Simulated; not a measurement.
# Magnetic order in a calculation of FeB

FeB (space group Cmcm, No. 63). Collinear spins, PBE. Red arrows stand for moments up, blue ones for moments down; the arrows' direction in space is only a way to draw them. Other atoms are drawn small. Thin lines mark a cell that repeats in the calculation.

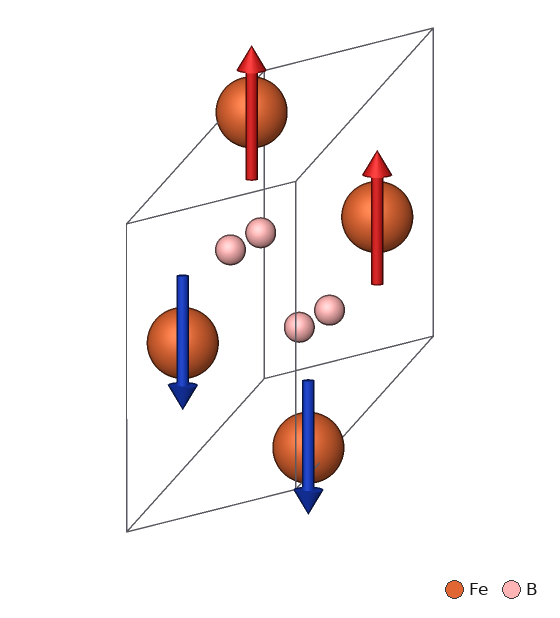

The Fe atoms carry 1.14 μB each, as the program attributes them to the atoms. Counted once each, as many moments point up as down, so the order is antiferromagnetic. Seen from any one Fe atom, of the 4 Fe at 2.60 Å, 2 are parallel and 2 antiparallel; of the 2 Fe at 2.65 Å, 1 is parallel and 1 antiparallel; of the 4 Fe at 2.90 Å, 2 are parallel and 2 antiparallel. Whether this order is the lowest in energy takes runs of other orders to tell.

Measured cost: 69 s on 2 threads of Intel Xeon Platinum 8259CL at 2.50GHz (Skylake/Cascade Lake), shared host (SCF, PBE, spin-polarised, FeB, 8 atoms, k-mesh 6×12×12, cutoff 420 eV).
